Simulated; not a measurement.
# Electron bands of KZnF₃

KZnF₃ (space group Pm3̄m, No. 221), a = 4.050 Å. The plot shows bands calculated with the PBE functional (a plane-wave cutoff of 420 eV and 6 × 6 × 6 k-points). Dots are the computed points. Zero is the top of the valence band.

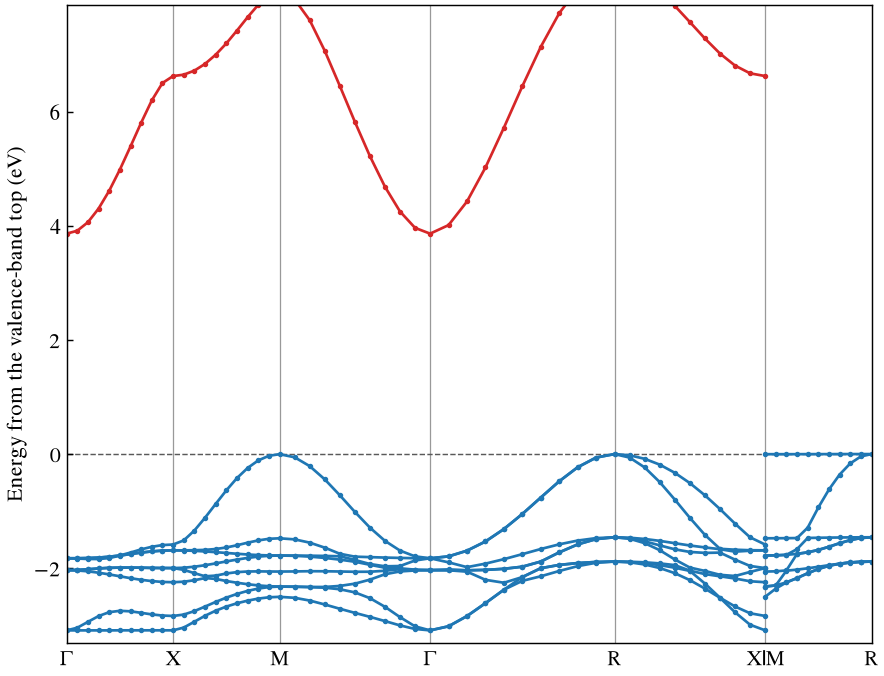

**Where on the path is the highest filled state?** At R. Another maximum, at M, lies only 1 meV lower.

**Where is the bottom of the conduction band?** At Γ.

**Is the gap on this path direct, and how large is it?** Indirect, 3.86 eV; the smallest vertical gap is 5.69 eV.

PBE as a rule gives too small a gap, so the measured one is probably larger.

Run time: 2.2 s on 4 threads of Arm Neoverse V1, shared host (SCF and bands, PBE, KZnF3, 5 atoms, k-mesh 6×6×6, cutoff 420 eV).
